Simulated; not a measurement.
# How BP expands on heating

BP (space group F4̄3m, No. 216), a = 4.537 Å. Computed with r²SCAN phonons from the program in the quasi-harmonic approximation.

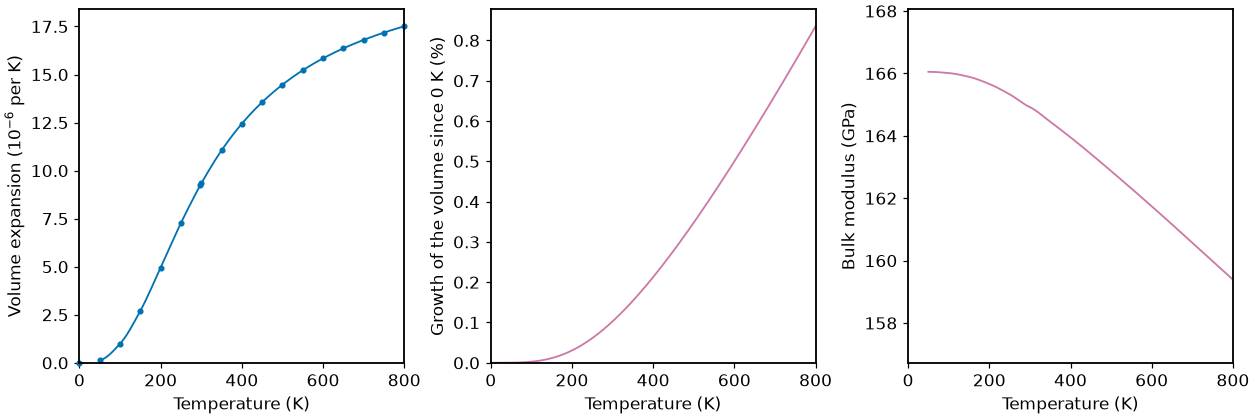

At 300 K the volume grows by 9.3 × 10⁻⁶ per kelvin, which is 3.1 × 10⁻⁶ for a length. From 0 to 800 K the volume grows by 0.84 % in all. The bulk modulus falls from 166 GPa near 0 K to 159 GPa at 800 K. The quasi-harmonic approximation behind this lets the phonons depend on the volume and on nothing else, which fails near melting.

Cost of the run (DFPT phonons and thermal expansion, r2SCAN, BP, 2 atoms, k-mesh 12×12×12, cutoff 580 eV, q-mesh 4×4×4): 33 min of wall time on 4 threads of Arm Neoverse V2, shared host.
